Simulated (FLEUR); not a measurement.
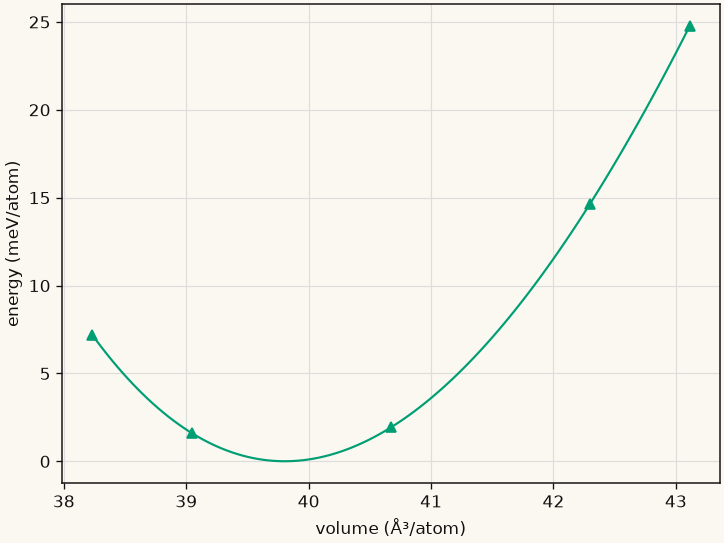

The plot gives the computed energy against volume.

How it was computed, with FLEUR MaX-R8.1 (later development tree): all-electron LAPW DFT, no spin polarisation; energies at scaled volumes of the given cell, shape and fractions fixed, counted from the fit's minimum, third-order Birch-Murnaghan fit. Level: LDA.

### For which of these solids was it computed?
A. Pb, Fd-3m (No. 227)
B. Ge₂Mo, I4/mmm (No. 139)
C. NbPd₂, Immm (No. 71)

A, Pb: energy from 1.60 meV/atom to 24.77 meV/atom, V0 39.8 Å³/atom, B0 34.1 GPa. The others give: NbPd₂, energy from 1 meV/atom to 127 meV/atom, V0 14.9 Å³/atom, B0 240 GPa; Ge₂Mo, energy from 0.48 meV/atom to 67.28 meV/atom, V0 14.55 Å³/atom, B0 192 GPa.

For Ge₂Mo, limits of the calculation: shape and atomic fractions are frozen while scaling, which makes layered, chain and framework solids too stiff.

For NbPd₂, limits of the calculation: shape and atomic fractions are frozen while scaling, which makes layered, chain and framework solids too stiff.

For Pb, limits of the calculation: spin-orbit coupling left out, heavy elements.
